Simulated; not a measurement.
# Energy along a hop: V_Na in Na₂WO₄

A Na vacancy in Na₂WO₄ (Fd3̄m), in a supercell of 56 atoms with charge −1. A path for a Na atom between two relaxed sites was found by the nudged elastic band method with five images, the highest of which climbs to the saddle (PBEsol). Points are images; the line only guides the eye.

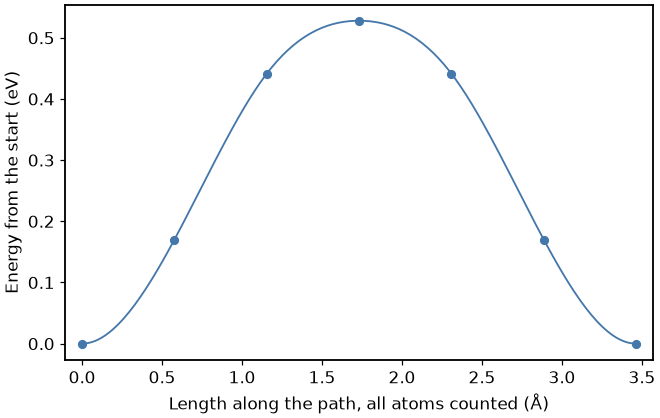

The barrier is 0.53 eV, the same both ways to within 0.01 eV. At the highest image the moving Na atom is 2.12 Å from its nearest neighbour, an O atom, against 2.33 Å at the start. With an assumed attempt frequency of 10¹³ per second, that means about 3.7 × 10⁸ hops per second at 600 K. Charged cells stand in a uniform background.

Unless a measurement is named, the values are calculated.

The run (nudged elastic band, PBEsol, Na15W8O32, 55 atoms, charge -1, k-mesh 1×1×1, cutoff 420 eV) took 3.2 min on 16 threads of Arm Neoverse N1, shared host.
